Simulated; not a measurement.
# TaCuN₂: crystal structure

TaCuN₂ (space group R3̄m, No. 166), a = 3.121 Å and c = 17.344 Å. This is the relaxed structure, by PBEsol.

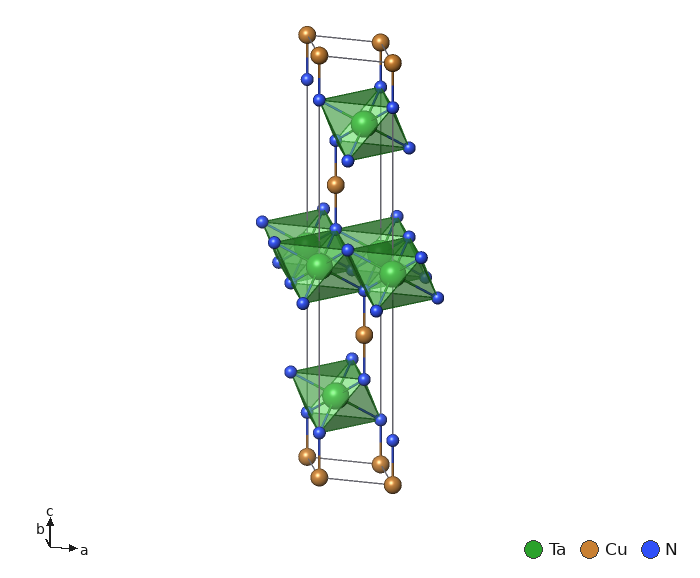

The Ta atoms sit inside the shaded polyhedra. Thin lines mark the conventional cell. Atoms beyond the cell are drawn where they complete the neighbours of those inside.

Around each Ta lie six N, at the corners of a distorted octahedron, 2.09 Å away. Each Cu has two N neighbours, 1.83 Å away, in a straight line. The TaN₆ octahedra share edges with one another. Each N is bound to one Cu and three Ta. Taken together, the bonds run through the whole crystal in three dimensions.

With 3 formula units in a cell of 146.3 Å³ the density is 9.28 g/cm³.

The run (cell relaxation, PBEsol, TaCuN2, 4 atoms, k-mesh 12×12×12, cutoff 420 eV) took 35 s on 4 threads of Arm Neoverse N1, shared host.
